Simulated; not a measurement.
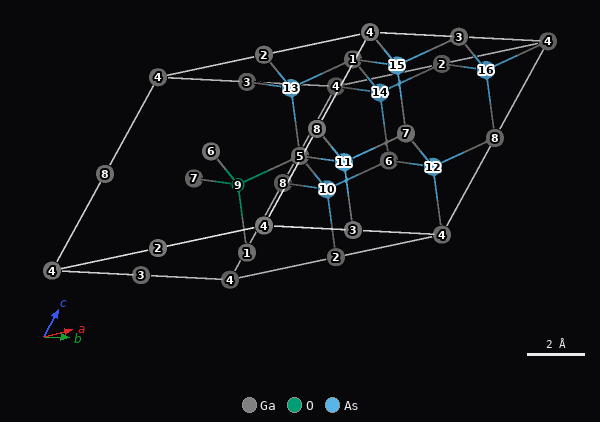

Fig. 1: The starting structure (ball-and-stick view of the cell of the calculation, seen at an oblique angle; atoms are numbered from 1 in the order of the input). Near neighbours in the crystal (not all of them lie inside the picture): Ga has 3 As at 2.49 Å and 1 O at 2.49 Å; Ga has 4 As at 2.49 Å; O has 4 Ga at 2.49 Å; As has 4 Ga at 2.49 Å.

Geometry relaxation of Ga8As7O (part 1 of 3)

The run: geometry relaxation of Ga8As7O (defect cell, 16 atoms in the cell). Method and program: DFT PBE, scalar-relativistic, plane waves, PAW, spin-polarised.

The structure derives from an entry of the Crystallography Open Database. Figures and captions count atoms from 1; the log counts them from 0 in places.

**Log**
```
Engine: dft, x86_64-unknown-linux-gnu
Pseudopotentials: kind: paw
Pseudopotential: Ga, paw, valence charge 13, recommended cutoff 420 eV (normal), Ga.paw
Pseudopotential: O, paw, valence charge 6, recommended cutoff 420 eV (normal), O.paw
Pseudopotential: As, paw, valence charge 15, recommended cutoff 420 eV (normal), As.paw
Functional definition: PBE
  parameter kappa = 0.804
  parameter beta = 0.06672455060314922
  exchange = pbe_x(kappa = kappa, mu = beta*pi^2/3)
  correlation = pbe_c(beta = beta)
Crystal: 16 atoms, lattice volume = 379.304 Å³
Basis set: ecut = 420 eV, 7391 PW (Γ), exchange–correlation on 120×120×120 points (8 copies of the dense FFT grid, shifted against one another)
Bands: 130, of which v1, the nominal top of the filled ones, is band 108 counted from 1 (107 counted from 0)
Symmetry: 24 space group operations
Space group: F-43m (ITA 216), of the structure as read, at distance tolerance 7.2e-5 Å
Magnetic group: BNS 216.74 (UNI 1576), of the structure as read, at distance tolerance 7.2e-5 Å
k-points: 4 of 27 (time reversal used)
Non-local potential: Ga, projectors of the file, l = 0: 2, l = 1: 2, l = 2: 3, l = 3: 1
Non-local potential: O, projectors of the file, l = 0: 2, l = 1: 2, l = 2: 1
Non-local potential: As, projectors of the file, l = 0: 2, l = 1: 2, l = 2: 3, l = 3: 1
PAW form: soft (Blöchl's): semilocal exchange-correlation on the pseudo side does not see the compensation charge
PAW one-centre angular grid: Ga, 590 points (default); XC on 64 Gauss nodes
PAW one-centre angular grid: O, 110 points (default); XC on 64 Gauss nodes
PAW one-centre angular grid: As, 590 points (default); XC on 64 Gauss nodes
Initial density: superposition of atomic densities (chi_scale 0.1, normalization cell, long waves kept (reshape's long-wave potential 0.46 eV rms))
Starting moments: Σ|m| = 1 μB on 5 of 16 sites
Initial wavefunctions: pseudopotential atomic-orbital guess
Functional: x = pbe(κ = 0.804, μ = 0.2195149727645171), c = pbe(β = 0.06672455060314922)
SCF iter   1: F=—  HF=-64834.376829 eV  |F-HF|=—  |Δ(HF+E_count)|=         —  Δρ=4.91e-2 (↑4.91e-2 ↓4.87e-2)  dr2=6.19e1  dr2_m=3.23e-1  M=0.302 μB ∫|m|=0.311 μB  β_m=0.30  ethr=3.10e-3  ⟨swp⟩=5.8  Hψ=3621  notcnv=0  defer=9
preconditioner: auto → Kerker (q_TF=auto, 2.482 Å⁻¹)  [metal: Δε(μ)=0.002 eV  Ē_g=14.049 eV  σ=0.020 eV  W_gap=0.07  n_scr=112 (ndim 8)  ℏωp=23.0 eV  f_vac=0.012  D(μ)=15.14/eV (n_scr^D=136)]
spin=Collinear: Kerker preconditioning applied to the charge; magnetization (m = ρ↑ − ρ↓) channel mixes plain (no charge-response kernel on spin).
SCF iter   2: F=—  HF=-64829.212950 eV  |F-HF|=—  |Δ(HF+E_count)|=    5.16e0  Δρ=2.14e-2 (↑1.77e-2 ↓2.14e-2)  dr2=7.19e0  dr2_m=1.73e-1  M=0.031 μB ∫|m|=0.111 μB  β_m=0.30  ethr=3.10e-3  ⟨swp⟩=3.5  Hψ=1883  notcnv=0  defer=122
preconditioner: auto → Resta (q_TF=auto, 2.482 Å⁻¹)  ε∞=3.7  [insulator: Δε(μ)=0.120 eV  Ē_g=14.080 eV  σ=0.020 eV  W_gap=0.89  n_scr=112 (ndim 8)  ℏωp=23.0 eV  f_vac=0.012  D(μ)=4.64/eV (n_scr^D=14)  ε∞_Penn≈3.7]
spin=Collinear: Resta preconditioning applied to the charge; magnetization (m = ρ↑ − ρ↓) channel mixes plain (no charge-response kernel on spin).
SCF iter   3: F=—  HF=-64828.078213 eV  |F-HF|=—  |Δ(HF+E_count)|=    1.13e0  Δρ=1.34e-2 (↑1.14e-2 ↓1.34e-2)  dr2=3.50e0  dr2_m=8.68e-2  M=0.032 μB ∫|m|=0.094 μB  β_m=0.30  ethr=3.10e-3  ⟨swp⟩=2.4  Hψ=1527  notcnv=0  defer=116
SCF iter   4: F=—  HF=-64827.249472 eV  |F-HF|=—  |Δ(HF+E_count)|=   8.29e-1  Δρ=5.07e-3 (↑5.07e-3 ↓4.83e-3)  dr2=2.36e-1  dr2_m=4.13e-2  M=0.184 μB ∫|m|=0.190 μB  β_m=0.30  ethr=1.63e-3  ⟨swp⟩=3.0  Hψ=1820  notcnv=0  defer=116
SCF iter   5: F=—  HF=-64827.236518 eV  |F-HF|=—  |Δ(HF+E_count)|=   1.30e-2  Δρ=3.52e-3 (↑3.52e-3 ↓2.82e-3)  dr2=5.69e-2  dr2_m=2.11e-2  M=0.184 μB ∫|m|=0.190 μB  β_m=0.30  ethr=1.10e-4  ⟨swp⟩=3.4  Hψ=1782  notcnv=0  defer=116
SCF iter   6: F=—  HF=-64827.245861 eV  |F-HF|=—  |Δ(HF+E_count)|=   9.34e-3  Δρ=2.13e-3 (↑2.13e-3 ↓1.77e-3)  dr2=1.00e-2  dr2_m=1.07e-2  M=0.183 μB ∫|m|=0.190 μB  β_m=0.30  ethr=2.65e-5  ⟨swp⟩=2.0  Hψ=1568  notcnv=0  defer=116
Mixer restart at iter 6: flushing history
spin-set hold released at iteration 6 (site moments contracting): the magnetisation degrees of freedom join the quasi-Newton model from the next iteration; the mixer history was flushed
SCF iter   7: F=—  HF=-64827.246242 eV  |F-HF|=—  |Δ(HF+E_count)|=   3.82e-4  Δρ=1.51e-3 (↑1.51e-3 ↓1.22e-3)  dr2=3.90e-3  dr2_m=5.40e-3  M=0.183 μB ∫|m|=0.191 μB  β_m=0.54  ethr=4.67e-6  ⟨swp⟩=2.0  Hψ=1636  notcnv=0  defer=116
SCF iter   8: F=—  HF=-64827.251205 eV  |F-HF|=—  |Δ(HF+E_count)|=   4.96e-3  Δρ=1.07e-3 (↑8.12e-4 ↓1.07e-3)  dr2=1.30e-2  dr2_m=4.74e-4  M=0.182 μB ∫|m|=0.192 μB  β_m=0.46  ethr=1.82e-6  ⟨swp⟩=2.0  Hψ=1566  notcnv=0  defer=116
SCF iter   9: F=—  HF=-64827.250404 eV  |F-HF|=—  |Δ(HF+E_count)|=   8.01e-4  Δρ=2.02e-4 (↑2.02e-4 ↓1.13e-4)  dr2=3.46e-4  dr2_m=3.49e-5  M=0.182 μB ∫|m|=0.193 μB  β_m=0.50  ethr=1.82e-6  ⟨swp⟩=2.0  Hψ=1620  notcnv=0  defer=116
SCF iter  10: F=—  HF=-64827.250738 eV  |F-HF|=—  |Δ(HF+E_count)|=   3.33e-4  Δρ=9.43e-5 (↑9.16e-5 ↓9.43e-5)  dr2=1.03e-4  dr2_m=1.66e-5  M=0.182 μB ∫|m|=0.193 μB  β_m=0.75  ethr=1.61e-7  ⟨swp⟩=2.0  Hψ=1376  notcnv=0  defer=116
SCF iter  11: F=—  HF=-64827.250961 eV  |F-HF|=—  |Δ(HF+E_count)|=   2.23e-4  Δρ=2.45e-5 (↑2.19e-5 ↓2.45e-5)  dr2=4.44e-6  dr2_m=4.52e-7  M=0.182 μB ∫|m|=0.193 μB  β_m=0.65  ethr=4.78e-8  ⟨swp⟩=2.0  Hψ=1505  notcnv=0  defer=116
SCF iter  12: F=—  HF=-64827.250961 eV  |F-HF|=—  |Δ(HF+E_count)|=   3.03e-7  Δρ=7.41e-6 (↑7.37e-6 ↓7.41e-6)  dr2=5.02e-7  dr2_m=5.95e-8  M=0.182 μB ∫|m|=0.193 μB  β_m=0.77  ethr=2.07e-9  ⟨swp⟩=10.8  Hψ=4719  notcnv=0
SCF iter  13: F=-64827.250961 eV  HF=-64827.250961 eV  |F-HF|=2.80e-8  |Δ(HF+E_count)|=   3.69e-7  Δρ=1.92e-6 (↑1.92e-6 ↓1.55e-6)  dr2=3.01e-8  dr2_m=3.52e-9  M=0.182 μB ∫|m|=0.193 μB  ethr=2.34e-10  ⟨swp⟩=3.1  Hψ=2292  notcnv=0
SCF 1 converged in 13 iterations: F = -64827.250961 eV  dr2 = 3.01e-8
  greatest PAW one-centre occupation: 0.999 electrons in one spin orbital (limit 2), on the As atom at site 9 (counted from 0), in its partial waves of l = 2
relax step   1: F+E_penalty+E_count = -64827.25096110 eV  Δ(F+E_penalty+E_count) = +0.000e0 eV  max|allowed force component| = 6.934e-1 eV/Å  Δτ_max = 0.0000 Å  (13 SCF iters, dr2 threshold 1.56e-5 eV, accepted)
Initial density: handed on by an earlier stage of this run
Starting moments: Σ|m| = 1 μB on 5 of 16 sites; this step starts from the density that it was given
Initial wavefunctions: those handed on with the density
iter 1 solved again at ethr=2.28e-4 eV; its pass at ethr=3.10e-3 eV (dr2=4.90e-1 eV) is discarded
SCF iter   1: F=—  HF=-64827.801989 eV  |F-HF|=—  |Δ(HF+E_count)|=         —  Δρ=1.17e-2 (↑3.24e-3 ↓1.17e-2)  dr2=4.90e-1  dr2_m=1.12e-1  M=0.111 μB ∫|m|=0.136 μB  β_m=0.30  ethr=2.28e-4  ⟨swp⟩=1.0  Hψ=3641  notcnv=0  defer=118
preconditioner: auto → Resta (q_TF=auto, 2.482 Å⁻¹)  ε∞=3.6  [insulator: Δε(μ)=0.299 eV  Ē_g=14.260 eV  σ=0.020 eV  W_gap=0.50  n_scr=112 (ndim 8)  ℏωp=23.0 eV  f_vac=0.094  D(μ)=6.28/eV (n_scr^D=26)  ε∞_Penn≈3.6]
spin=Collinear: Resta preconditioning applied to the charge; magnetization (m = ρ↑ − ρ↓) channel mixes plain (no charge-response kernel on spin).
SCF iter   2: F=—  HF=-64827.776943 eV  |F-HF|=—  |Δ(HF+E_count)|=   2.50e-2  Δρ=8.24e-3 (↑2.24e-3 ↓8.24e-3)  dr2=2.03e-1  dr2_m=5.59e-2  M=0.111 μB ∫|m|=0.129 μB  β_m=0.54  ethr=2.28e-4  ⟨swp⟩=2.0  Hψ=1090  notcnv=0  defer=118
SCF iter   3: F=—  HF=-64827.787711 eV  |F-HF|=—  |Δ(HF+E_count)|=   1.08e-2  Δρ=3.18e-3 (↑2.88e-3 ↓3.18e-3)  dr2=1.70e-1  dr2_m=3.36e-3  M=0.104 μB ∫|m|=0.111 μB  β_m=0.46  ethr=9.44e-5  ⟨swp⟩=2.5  Hψ=1832  notcnv=0  defer=132
SCF iter   4: F=—  HF=-64827.764256 eV  |F-HF|=—  |Δ(HF+E_count)|=   2.35e-2  Δρ=5.43e-4 (↑4.42e-4 ↓5.43e-4)  dr2=4.41e-3  dr2_m=7.25e-5  M=0.094 μB ∫|m|=0.100 μB  β_m=0.68  ethr=7.89e-5  ⟨swp⟩=2.5  Hψ=1554  notcnv=0  defer=132
SCF iter   5: F=—  HF=-64827.764807 eV  |F-HF|=—  |Δ(HF+E_count)|=   5.51e-4  Δρ=2.64e-4 (↑2.11e-4 ↓2.64e-4)  dr2=5.87e-4  dr2_m=2.31e-5  M=0.084 μB ∫|m|=0.088 μB  β_m=0.62  ethr=2.05e-6  ⟨swp⟩=2.0  Hψ=1753  notcnv=0  defer=132
SCF iter   6: F=—  HF=-64827.764739 eV  |F-HF|=—  |Δ(HF+E_count)|=   6.76e-5  Δρ=9.48e-5 (↑6.76e-5 ↓9.48e-5)  dr2=7.27e-5  dr2_m=9.39e-6  M=0.078 μB ∫|m|=0.083 μB  β_m=0.75  ethr=2.73e-7  ⟨swp⟩=2.0  Hψ=1481  notcnv=0  defer=132
iter 7 did not close the SCF: its close was put off for a magnetic moment that had not settled (scf_convergence_deferred on its scf_iter line)
SCF iter   7: F=-64827.764837 eV  HF=-64827.764825 eV  |F-HF|=1.22e-5  |Δ(HF+E_count)|=   8.57e-5  Δρ=3.56e-5 (↑3.56e-5 ↓3.36e-5)  dr2=7.01e-6  dr2_m=2.92e-6  M=0.073 μB ∫|m|=0.077 μB  β_m=0.88  ethr=1.40e-8  ⟨swp⟩=8.5  Hψ=4375  notcnv=0
iter 8 did not close the SCF: its close was put off for a magnetic moment that had not settled (scf_convergence_deferred on its scf_iter line)
SCF iter   8: F=-64827.764842 eV  HF=-64827.764842 eV  |F-HF|=3.63e-7  |Δ(HF+E_count)|=   1.66e-5  Δρ=2.07e-5 (↑2.07e-5 ↓1.95e-5)  dr2=4.99e-7  dr2_m=1.33e-6  M=0.068 μB ∫|m|=0.072 μB  β_m=0.94  ethr=3.26e-9  ⟨swp⟩=3.0  Hψ=3407  notcnv=0
iter 9 did not close the SCF: its close was put off for a magnetic moment that had not settled (scf_convergence_deferred on its scf_iter line)
SCF iter   9: F=-64827.764844 eV  HF=-64827.764844 eV  |F-HF|=1.55e-7  |Δ(HF+E_count)|=   2.26e-6  Δρ=1.56e-5 (↑1.56e-5 ↓1.53e-5)  dr2=2.04e-7  dr2_m=7.96e-7  M=0.065 μB ∫|m|=0.068 μB  β_m=0.97  ethr=2.32e-10  ⟨swp⟩=2.0  Hψ=3272  notcnv=0
iter 10 did not close the SCF: its close was put off for a magnetic moment that had not settled (scf_convergence_deferred on its scf_iter line)
SCF iter  10: F=-64827.764845 eV  HF=-64827.764845 eV  |F-HF|=1.35e-7  |Δ(HF+E_count)|=   1.44e-6  Δρ=1.09e-5 (↑1.09e-5 ↓1.08e-5)  dr2=1.14e-7  dr2_m=3.87e-7  M=0.060 μB ∫|m|=0.063 μB  β_m=0.98  ethr=9.49e-11  ⟨swp⟩=2.0  Hψ=3340  notcnv=0
iter 11 did not close the SCF: its close was put off for a magnetic moment that had not settled (scf_convergence_deferred on its scf_iter line)
SCF iter  11: F=-64827.764846 eV  HF=-64827.764847 eV  |F-HF|=2.86e-7  |Δ(HF+E_count)|=   1.36e-6  Δρ=8.44e-6 (↑6.77e-6 ↓8.44e-6)  dr2=1.71e-7  dr2_m=1.48e-7  M=0.055 μB ∫|m|=0.058 μB  β_m=0.91  ethr=5.31e-11  ⟨swp⟩=2.0  Hψ=3695  notcnv=0
SCF iter  12: F=-64827.764847 eV  HF=-64827.764847 eV  |F-HF|=4.63e-8  |Δ(HF+E_count)|=   5.70e-7  Δρ=5.79e-6 (↑5.79e-6 ↓2.73e-6)  dr2=1.27e-7  dr2_m=4.64e-8  M=0.050 μB ∫|m|=0.053 μB  ethr=5.31e-11  ⟨swp⟩=2.0  Hψ=3295  notcnv=0
SCF 2 converged in 12 iterations: F = -64827.764847 eV  dr2 = 1.27e-7
[... from here on the iterations of each SCF are left out, up to the last one ...]
relax step   2: F+E_penalty+E_count = -64827.76484719 eV  Δ(F+E_penalty+E_count) = -5.139e-1 eV  max|allowed force component| = 2.106e-1 eV/Å  Δτ_max = 0.1950 Å  (12 SCF iters, dr2 threshold 3.00e-5 eV, accepted)
preconditioner: auto → Resta (q_TF=auto, 2.482 Å⁻¹)  ε∞=3.6  [insulator: Δε(μ)=0.436 eV  Ē_g=14.224 eV  σ=0.020 eV  W_gap=0.63  n_scr=112 (ndim 8)  ℏωp=23.0 eV  f_vac=0.093  D(μ)=9.30/eV (n_scr^D=58)  ε∞_Penn≈3.6]
spin=Collinear: Resta preconditioning applied to the charge; magnetization (m = ρ↑ − ρ↓) channel mixes plain (no charge-response kernel on spin).
the starting moments were not kept: the SCF closed with an absolute magnetisation of 3.0e-2 μB, where they sum to 1 μB in size (5 sites). That is at most 0.1 of that sum.
SCF 3 converged in 12 iterations: F = -64827.774787 eV  dr2 = 6.55e-9
relax step   3: F+E_penalty+E_count = -64827.77478741 eV  Δ(F+E_penalty+E_count) = -9.940e-3 eV  max|allowed force component| = 1.471e-1 eV/Å  Δτ_max = 0.0324 Å  (12 SCF iters, dr2 threshold 2.77e-6 eV, accepted)
preconditioner: auto → Resta (q_TF=auto, 2.482 Å⁻¹)  ε∞=3.6  [insulator: Δε(μ)=0.437 eV  Ē_g=14.210 eV  σ=0.020 eV  W_gap=0.69  n_scr=112 (ndim 8)  ℏωp=23.0 eV  f_vac=0.092  D(μ)=9.78/eV (n_scr^D=58)  ε∞_Penn≈3.6]
spin=Collinear: Resta preconditioning applied to the charge; magnetization (m = ρ↑ − ρ↓) channel mixes plain (no charge-response kernel on spin).
the starting moments were not kept: the SCF closed with an absolute magnetisation of 2.9e-2 μB, where they sum to 1 μB in size (5 sites). That is at most 0.1 of that sum.
SCF 4 converged in 5 iterations: F = -64827.781485 eV  dr2 = 7.65e-7
  greatest PAW one-centre occupation: 0.999 electrons in one spin orbital (limit 2), on the As atom at site 13 (counted from 0), in its partial waves of l = 2
relax step   4: F+E_penalty+E_count = -64827.78148473 eV  Δ(F+E_penalty+E_count) = -6.697e-3 eV  max|allowed force component| = 1.810e-3 eV/Å  Δτ_max = 0.0134 Å  (5 SCF iters, dr2 threshold 2.00e-6 eV, accepted)
iter 1 solved again at ethr=3.56e-10 eV; its pass at ethr=3.10e-3 eV (dr2=7.65e-7 eV) is discarded
```

The PBE relaxation behind this (16 atoms in its input) needed 76 s (wall time) on 2 threads of Intel Xeon 6975P-C (Granite Rapids), with a peak memory of 1.1 GiB. The command was `dft run input.yaml --threads 2 --pin off --max-ram 5120MiB --backend cpu --events-out ev --progress --plain --runs-dir out`. The host was shared, and the program was a development build.
